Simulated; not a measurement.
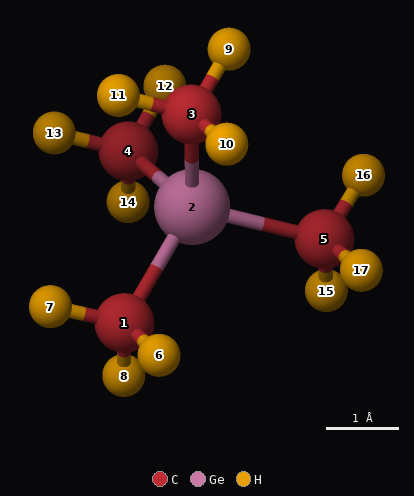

*The input geometry (ball-and-stick view, seen at an oblique angle; atoms are numbered from 1 in the order of the input). Sticks mark near contacts.*

# Molecular dynamics, with input and output: C$_{4}$H$_{12}$Ge (part 1 of 3)

The run: molecular dynamics of C$_{4}$H$_{12}$Ge, SMILES [CH3][Ge]([CH3])([CH3])[CH3]. Method and program: RKS revPBE-d4/6-31G*.

The geometry comes from this level: PBE0-D4/def2-TZVP. Figures and captions count atoms from 1; the log counts them from 0 in places.

### The input
```yaml
crystal:
  periodic: [false, false, false]
  atoms:
    - {symbol: C, position_ang: [-0.368674, 0.718124, -1.782430]}
    - {symbol: Ge, position_ang: [-0.001113, -0.000034, 0.002356]}
    - {symbol: C, position_ang: [1.898794, 0.228999, 0.419736]}
    - {symbol: C, position_ang: [-0.454039, -1.905108, 0.045564]}
    - {symbol: C, position_ang: [-1.080566, 0.957863, 1.326563]}
    - {symbol: H, position_ang: [-0.124740, 1.781440, -1.827636]}
    - {symbol: H, position_ang: [0.225680, 0.198549, -2.536732]}
    - {symbol: H, position_ang: [-1.423847, 0.598236, -2.036256]}
    - {symbol: H, position_ang: [2.125240, -0.164382, 1.412793]}
    - {symbol: H, position_ang: [2.173054, 1.285680, 0.399775]}
    - {symbol: H, position_ang: [2.519357, -0.299168, -0.306990]}
    - {symbol: H, position_ang: [-0.253470, -2.326577, 1.032642]}
    - {symbol: H, position_ang: [0.135400, -2.458069, -0.688589]}
    - {symbol: H, position_ang: [-1.511395, -2.054989, -0.181874]}
    - {symbol: H, position_ang: [-2.144965, 0.842594, 1.112181]}
    - {symbol: H, position_ang: [-0.890216, 0.572658, 2.330341]}
    - {symbol: H, position_ang: [-0.843597, 2.023682, 1.318655]}
basis:
  gaussian: {orbitals: "6-31G*"}
hamiltonian: {xc: {name: revPBE}, dispersion: d4}
md: {timestep: 1 fs, n_steps: 30, ensemble: nvt_nose_hoover, temperature: 300, initial_velocities: maxwell_boltzmann, seed: 219}
```

Command:
```bash
dft run in.yaml --threads 2 --pin off --events-out ev --progress --plain --max-ram 32768MiB --backend cpu
```

### Log
```
Functional definition: revPBE
  name "revPBE"
  cite "Zhang & Yang, Phys. Rev. Lett. 80, 890 (1998) doi:10.1103/PhysRevLett.80.890"
  cite "Perdew, Burke & Ernzerhof, Phys. Rev. Lett. 77, 3865 (1996) doi:10.1103/PhysRevLett.77.3865"
  parameter kappa = 1.245
  parameter beta = 0.06672455060314922
  exchange = pbe_x(kappa = kappa, mu = beta*pi^2/3)
  correlation = pbe_c(beta = beta)
1567 factors; their error is unknown
mean field evaluation 1: about -60830.8922 eV, gradient 9.1e1 eV
mean field evaluation 2: about -60812.3627 eV, gradient 1.2e2 eV
mean field evaluation 4: about -60849.5096 eV, gradient 5.0e0 eV
mean field evaluation 8: about -60849.5213 eV, gradient 1.4e-1 eV
mean field evaluation 16: about -60849.4475 eV, gradient 2.2e-5 eV
mean field -60849.44747485 eV, -2236.1759494637 hartree, gradient 2.2e-5 eV, S^2 0.000000; 0 other end points of the search recorded, 0 dependent functions left out
the calculation of the forces begins
reference -60849.44751041 eV, -2236.1759507706 hartree; 34, 34 occupied and 85, 85 virtual orbitals, 1567 factors
md step     0: t =     0.00 fs  T =   300.0 K  F+E_penalty+E_count = -60850.44661575 eV  E_kin = 0.581670 eV  conserved = -60849.86494576 eV  (27 SCF iters)
these checks for a lower state are left out or cut short: starts, cluster_reference, orbital_swaps, neighbouring_geometries, increment
1567 factors; their error is unknown
mean field -60849.39722707 eV, -2236.1741028920 hartree, gradient 1.7e-5 eV, S^2 0.000000; 0 other end points of the search recorded, 0 dependent functions left out
the calculation of the forces begins
reference -60849.39726267 eV, -2236.1741042002 hartree; 34, 34 occupied and 85, 85 virtual orbitals, 1567 factors
md step     1: t =     1.00 fs  T =   275.4 K  F+E_penalty+E_count = -60850.39463008 eV  E_kin = 0.533904 eV  conserved = -60849.86072682 eV  (28 SCF iters, 3 dispersion substeps)
[... from here on the SCF iterations and repeated set-up lines of each step are left out, up to the last step ...]
md step     2: t =     2.00 fs  T =   233.7 K  F+E_penalty+E_count = -60850.30738675 eV  E_kin = 0.453212 eV  conserved = -60849.85418543 eV  (29 SCF iters, 3 dispersion substeps)
md step     3: t =     3.00 fs  T =   217.3 K  F+E_penalty+E_count = -60850.27662379 eV  E_kin = 0.421249 eV  conserved = -60849.85541197 eV  (29 SCF iters, 3 dispersion substeps)
md step     4: t =     4.00 fs  T =   221.3 K  F+E_penalty+E_count = -60850.28895416 eV  E_kin = 0.429099 eV  conserved = -60849.85994221 eV  (29 SCF iters, 3 dispersion substeps)
md step     5: t =     5.00 fs  T =   215.6 K  F+E_penalty+E_count = -60850.27836576 eV  E_kin = 0.417968 eV  conserved = -60849.86055559 eV  (29 SCF iters, 3 dispersion substeps)
md step     6: t =     6.00 fs  T =   191.5 K  F+E_penalty+E_count = -60850.22939102 eV  E_kin = 0.371321 eV  conserved = -60849.85831763 eV  (29 SCF iters, 3 dispersion substeps)
md step     7: t =     7.00 fs  T =   164.4 K  F+E_penalty+E_count = -60850.17394587 eV  E_kin = 0.318811 eV  conserved = -60849.85548443 eV  (29 SCF iters, 3 dispersion substeps)
md step     8: t =     8.00 fs  T =   156.3 K  F+E_penalty+E_count = -60850.15640064 eV  E_kin = 0.303108 eV  conserved = -60849.85376367 eV  (30 SCF iters, 3 dispersion substeps)
md step     9: t =     9.00 fs  T =   178.4 K  F+E_penalty+E_count = -60850.20128480 eV  E_kin = 0.345964 eV  conserved = -60849.85594866 eV  (29 SCF iters, 3 dispersion substeps)
md step    10: t =    10.00 fs  T =   213.1 K  F+E_penalty+E_count = -60850.27385820 eV  E_kin = 0.413084 eV  conserved = -60849.86161611 eV  (29 SCF iters, 3 dispersion substeps)
md step    11: t =    11.00 fs  T =   221.7 K  F+E_penalty+E_count = -60850.29286403 eV  E_kin = 0.429828 eV  conserved = -60849.86414004 eV  (29 SCF iters, 3 dispersion substeps)
md step    12: t =    12.00 fs  T =   190.7 K  F+E_penalty+E_count = -60850.22722066 eV  E_kin = 0.369750 eV  conserved = -60849.85884630 eV  (29 SCF iters, 3 dispersion substeps)
md step    13: t =    13.00 fs  T =   156.6 K  F+E_penalty+E_count = -60850.15524294 eV  E_kin = 0.303702 eV  conserved = -60849.85316992 eV  (28 SCF iters, 3 dispersion substeps)
md step    14: t =    14.00 fs  T =   156.0 K  F+E_penalty+E_count = -60850.15667791 eV  E_kin = 0.302478 eV  conserved = -60849.85608523 eV  (29 SCF iters, 3 dispersion substeps)
md step    15: t =    15.00 fs  T =   172.7 K  F+E_penalty+E_count = -60850.19355349 eV  E_kin = 0.334775 eV  conserved = -60849.86096427 eV  (28 SCF iters, 3 dispersion substeps)
md step    16: t =    16.00 fs  T =   172.5 K  F+E_penalty+E_count = -60850.19288920 eV  E_kin = 0.334499 eV  conserved = -60849.86092130 eV  (28 SCF iters, 3 dispersion substeps)
md step    17: t =    17.00 fs  T =   151.4 K  F+E_penalty+E_count = -60850.14847598 eV  E_kin = 0.293472 eV  conserved = -60849.85788599 eV  (29 SCF iters, 3 dispersion substeps)
md step    18: t =    18.00 fs  T =   130.5 K  F+E_penalty+E_count = -60850.10448108 eV  E_kin = 0.253031 eV  conserved = -60849.85466537 eV  (29 SCF iters, 3 dispersion substeps)
md step    19: t =    19.00 fs  T =   134.4 K  F+E_penalty+E_count = -60850.11053294 eV  E_kin = 0.260576 eV  conserved = -60849.85351466 eV  (28 SCF iters, 3 dispersion substeps)
md step    20: t =    20.00 fs  T =   169.8 K  F+E_penalty+E_count = -60850.18209891 eV  E_kin = 0.329313 eV  conserved = -60849.85676958 eV  (29 SCF iters, 3 dispersion substeps)
md step    21: t =    21.00 fs  T =   212.0 K  F+E_penalty+E_count = -60850.26897848 eV  E_kin = 0.411039 eV  conserved = -60849.86249215 eV  (28 SCF iters, 3 dispersion substeps)
md step    22: t =    22.00 fs  T =   222.1 K  F+E_penalty+E_count = -60850.28914864 eV  E_kin = 0.430549 eV  conserved = -60849.86382416 eV  (28 SCF iters, 3 dispersion substeps)
md step    23: t =    23.00 fs  T =   193.8 K  F+E_penalty+E_count = -60850.22777610 eV  E_kin = 0.375745 eV  conserved = -60849.85792251 eV  (28 SCF iters, 3 dispersion substeps)
md step    24: t =    24.00 fs  T =   167.1 K  F+E_penalty+E_count = -60850.17080174 eV  E_kin = 0.323996 eV  conserved = -60849.85330190 eV  (28 SCF iters, 3 dispersion substeps)
md step    25: t =    25.00 fs  T =   171.5 K  F+E_penalty+E_count = -60850.18274975 eV  E_kin = 0.332504 eV  conserved = -60849.85733959 eV  (28 SCF iters, 3 dispersion substeps)
md step    26: t =    26.00 fs  T =   183.2 K  F+E_penalty+E_count = -60850.20936912 eV  E_kin = 0.355159 eV  conserved = -60849.86196084 eV  (28 SCF iters, 3 dispersion substeps)
md step    27: t =    27.00 fs  T =   169.3 K  F+E_penalty+E_count = -60850.18079663 eV  E_kin = 0.328306 eV  conserved = -60849.86092226 eV  (28 SCF iters, 3 dispersion substeps)
md step    28: t =    28.00 fs  T =   133.1 K  F+E_penalty+E_count = -60850.10606942 eV  E_kin = 0.258123 eV  conserved = -60849.85698872 eV  (28 SCF iters, 3 dispersion substeps)
md step    29: t =    29.00 fs  T =   102.9 K  F+E_penalty+E_count = -60850.04349598 eV  E_kin = 0.199495 eV  conserved = -60849.85354713 eV  (28 SCF iters, 3 dispersion substeps)
these checks for a lower state are left out or cut short: starts, cluster_reference, orbital_swaps, neighbouring_geometries, increment
1567 factors; their error is unknown
mean field -60849.07332091 eV, -2236.1621995601 hartree, gradient 2.6e-5 eV, S^2 0.000000; 0 other end points of the search recorded, 0 dependent functions left out
the calculation of the forces begins
reference -60849.07335716 eV, -2236.1622008923 hartree; 34, 34 occupied and 85, 85 virtual orbitals, 1567 factors
1567 factors; their error is unknown
mean field evaluation 256: about -60849.1496 eV, gradient 5.9e-2 eV
mean field -60849.07332091 eV, -2236.1621995601 hartree, gradient 2.6e-5 eV, S^2 0.000000; 1 other end points of the search recorded, 0 dependent functions left out
the calculation of the forces begins
reference -60849.07335716 eV, -2236.1622008923 hartree; 34, 34 occupied and 85, 85 virtual orbitals, 1567 factors
md step    30: t =    30.00 fs  T =   104.4 K  F+E_penalty+E_count = -60850.04577053 eV  E_kin = 0.202493 eV  conserved = -60849.85329320 eV  (29 SCF iters, 3 dispersion substeps)
```

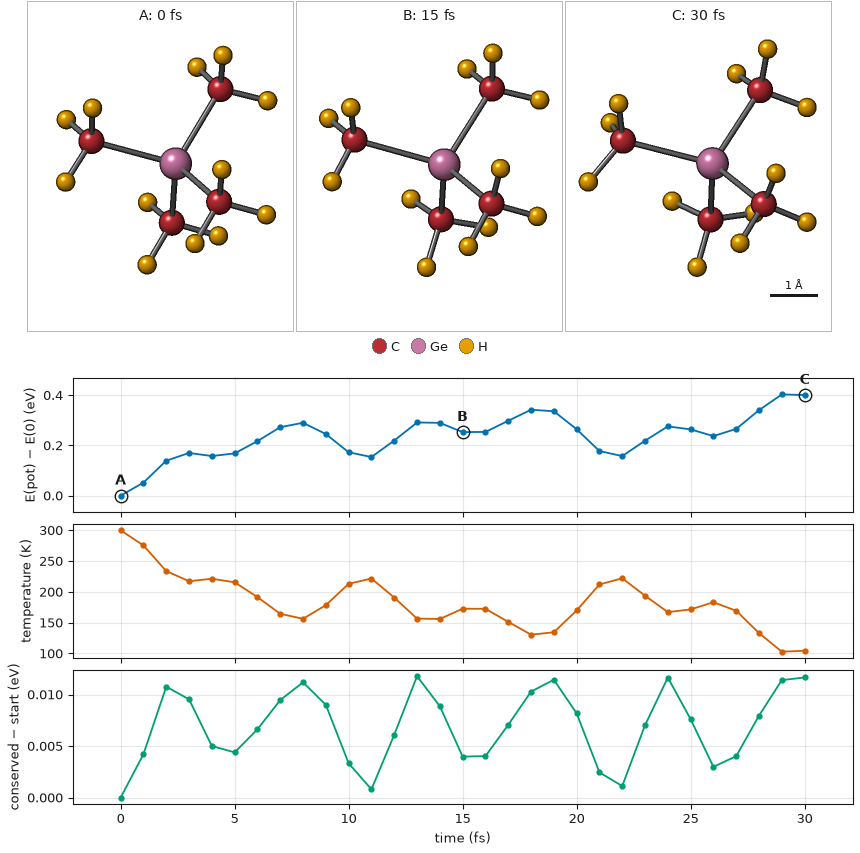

*Frames of the molecular dynamics (ball-and-stick, seen at a tilt) above the curves, on which the letters mark them.*

The trajectory kept here has 31 frames over 30 fs. The temperature starts at 300 K, ranges from 103 to 300 K and averages 162 K over the second half. The potential energy ends 0.401 eV above its first value. The conserved quantity stays within 0.012 eV. After an unweighted best fit of the last frame on the first, the root-mean-square displacement is 0.26 Å, and H8 has moved furthest (0.49 Å).

```
Total energy: -60850.04580678 eV, -2236.1979377566 hartree
Atom 0 at    -0.365376     0.643077    -1.821934 Å, force     1.977128    -1.099497     0.012321 eV/Å
Atom 1 at     0.018464     0.024434     0.062137 Å, force    -0.082368     0.354429    -0.038499 eV/Å
Atom 2 at     2.022317     0.217148     0.304261 Å, force    -0.339910     1.510526    -1.646290 eV/Å
Atom 3 at    -0.513065    -1.913876    -0.037192 Å, force    -0.015904    -0.177849     0.322309 eV/Å
Atom 4 at    -1.238808     0.959775     1.327547 Å, force     0.039152    -0.555266     0.419626 eV/Å
Atom 5 at    -0.392281     1.699836    -2.023571 Å, force    -0.492819     0.912708     0.209839 eV/Å
Atom 6 at     0.513415     0.301393    -2.465269 Å, force    -0.792365    -0.038740     0.578569 eV/Å
Atom 7 at    -1.244240     0.106130    -2.150462 Å, force    -0.668906    -0.039390    -0.395884 eV/Å
Atom 8 at     2.378776    -0.269095     1.192003 Å, force     0.449451    -0.139617     0.858288 eV/Å
Atom 9 at     2.473323     1.283441     0.119718 Å, force    -0.928254    -1.586100     0.688830 eV/Å
Atom 10 at     2.357346    -0.365224    -0.574107 Å, force     0.219527    -0.134439     0.098800 eV/Å
Atom 11 at    -0.374336    -2.560899     0.871120 Å, force     0.092639     0.602907    -0.397906 eV/Å
Atom 12 at     0.041778    -2.377400    -0.875459 Å, force    -0.118138    -0.007518     0.067857 eV/Å
Atom 13 at    -1.599098    -1.934676    -0.276126 Å, force     0.259472     0.004505    -0.044032 eV/Å
Atom 14 at    -2.258970     0.917104     0.893415 Å, force     0.173664    -0.104524     0.133990 eV/Å
Atom 15 at    -1.257477     0.545855     2.371278 Å, force    -0.003817    -0.121248    -0.681793 eV/Å
Atom 16 at    -0.984618     2.007336     1.459385 Å, force     0.231448     0.619114    -0.186025 eV/Å
Dipole moment:     0.012986    -0.015737    -0.000537 e Å
```

### Trajectory as extended XYZ (Å, eV, eV/Å), 31 frames, from step=0 to step=30
```
17
Properties=species:S:1:pos:R:3:forces:R:3 step=0 time_fs=0.0 energy=-60850.44662 temperature=300.0
C    -0.3687    0.7181   -1.7824    0.0108  -0.0213   0.0529
Ge   -0.0011    0.0000    0.0024    0.0000   0.0000   0.0000
C     1.8988    0.2290    0.4197   -0.0563  -0.0067  -0.0124
C    -0.4540   -1.9051    0.0456    0.0134   0.0565  -0.0013
C    -1.0806    0.9579    1.3266    0.0319  -0.0284  -0.0393
H    -0.1247    1.7814   -1.8276    0.0850   0.3666  -0.0129
H     0.2257    0.1985   -2.5367    0.2060  -0.1809  -0.2581
H    -1.4238    0.5982   -2.0363   -0.3643  -0.0425  -0.0849
H     2.1252   -0.1644    1.4128    0.0754  -0.1364   0.3428
H     2.1731    1.2857    0.3998    0.0918   0.3650  -0.0075
H     2.5194   -0.2992   -0.3070    0.2116  -0.1829  -0.2520
H    -0.2535   -2.3266    1.0326    0.0699  -0.1427   0.3414
H     0.1354   -2.4581   -0.6886    0.2047  -0.1883  -0.2539
H    -1.5114   -2.0550   -0.1819   -0.3648  -0.0489  -0.0788
H    -2.1450    0.8426    1.1122   -0.3663  -0.0413  -0.0762
H    -0.8902    0.5727    2.3303    0.0675  -0.1348   0.3450
H    -0.8436    2.0237    1.3187    0.0837   0.3671  -0.0048
17
Properties=species:S:1:pos:R:3:forces:R:3 step=1 time_fs=1.0 energy=-60850.39463 temperature=275.4
C    -0.3676    0.7094   -1.7802   -0.4982   0.7454   0.2182
Ge   -0.0016    0.0027    0.0045    0.1640  -0.2190  -0.0457
C     1.9099    0.2283    0.4136   -0.3199  -1.4155   0.3875
C    -0.4578   -1.9083    0.0401    0.0159   0.1716  -0.1802
C    -1.0854    0.9559    1.3244    0.0679   0.5715  -0.1788
H    -0.1102    1.7879   -1.8234   -0.2226  -0.1299   0.0346
H     0.2350    0.2240   -2.5289    0.4667  -0.5426  -0.6008
H    -1.4357    0.5686   -2.0375    0.1525   0.1255  -0.0049
H     2.1300   -0.1738    1.4258    0.0220   0.1273  -0.2450
H     2.1584    1.2563    0.3784    0.4065   1.5966   0.0828
H     2.5432   -0.2863   -0.3185    0.0650  -0.2215  -0.1197
H    -0.2607   -2.3295    1.0190    0.1595  -0.2412   0.6172
H     0.1352   -2.4641   -0.6916    0.1590  -0.1305  -0.2408
H    -1.5154   -2.0670   -0.1770   -0.3855  -0.0168  -0.1448
H    -2.1488    0.8432    1.1013   -0.3480  -0.0510  -0.0678
H    -0.9011    0.5795    2.3239    0.0888  -0.3056   0.5896
H    -0.8537    2.0372    1.3397    0.0065  -0.0643  -0.1013
17
Properties=species:S:1:pos:R:3:forces:R:3 step=2 time_fs=2.0 energy=-60850.30739 temperature=233.7
C    -0.3670    0.7012   -1.7778   -0.7734   1.2262   0.1839
Ge   -0.0020    0.0054    0.0066    0.3163  -0.4309  -0.0914
C     1.9208    0.2264    0.4079   -0.4234  -2.2864   0.6246
C    -0.4616   -1.9114    0.0345   -0.0127   0.1392  -0.2510
C    -1.0902    0.9544    1.3220    0.0158   1.0187  -0.1342
H    -0.0978    1.7931   -1.8188   -0.4845  -0.5123   0.0686
H     0.2488    0.2443   -2.5269    0.5391  -0.7197  -0.7062
H    -1.4460    0.5402   -2.0389    0.5806   0.2779   0.0534
H     2.1350   -0.1820    1.4364    0.0022   0.3438  -0.6948
H     2.1476    1.2423    0.3578    0.5679   2.2919   0.1575
H     2.5677   -0.2755   -0.3311   -0.1125  -0.2151   0.0529
H    -0.2664   -2.3348    1.0113    0.2015  -0.2557   0.6800
H     0.1365   -2.4713   -0.6968    0.0589  -0.0282  -0.1579
H    -1.5230   -2.0793   -0.1735   -0.2744   0.0291  -0.1774
H    -2.1559    0.8432    1.0898   -0.2137  -0.0467  -0.0302
H    -0.9112    0.5834    2.3232    0.0687  -0.3871   0.6224
H    -0.8637    2.0500    1.3597   -0.0563  -0.4446  -0.2002
17
Properties=species:S:1:pos:R:3:forces:R:3 step=3 time_fs=3.0 energy=-60850.27662 temperature=217.3
C    -0.3669    0.6940   -1.7752   -0.6788   1.3361  -0.1005
Ge   -0.0024    0.0081    0.0088    0.4535  -0.6299  -0.1345
C     1.9313    0.2227    0.4026   -0.3393  -2.0336   0.6200
C    -0.4654   -1.9143    0.0287   -0.0560  -0.0194  -0.1439
C    -1.0950    0.9537    1.3196   -0.0935   1.2104   0.1149
H    -0.0901    1.7935   -1.8136   -0.6647  -0.6976   0.0829
H     0.2678    0.2577   -2.5316    0.3550  -0.6851  -0.4974
H    -1.4508    0.5144   -2.0397    0.8180   0.3885   0.0707
H     2.1400   -0.1869    1.4404    0.0249   0.4666  -0.9091
H     2.1422    1.2502    0.3388    0.4952   1.9322   0.2512
H     2.5911   -0.2667   -0.3432   -0.2763  -0.1883   0.2110
H    -0.2702   -2.3425    1.0100    0.1877  -0.1738   0.5023
H     0.1384   -2.4788   -0.7036   -0.0624   0.0891  -0.0425
H    -1.5333   -2.0912   -0.1718   -0.0731   0.0837  -0.1819
H    -2.1651    0.8429    1.0780   -0.0140  -0.0360   0.0264
H    -0.9205    0.5836    2.3284    0.0085  -0.3693   0.4186
H    -0.8742    2.0586    1.3779   -0.0846  -0.6737  -0.2882
```

A run of the calculation behind this (17 atoms in its input) took 2.1 min of wall time on 2 threads of AMD EPYC 7R13. The host was shared, and the program was a development build.
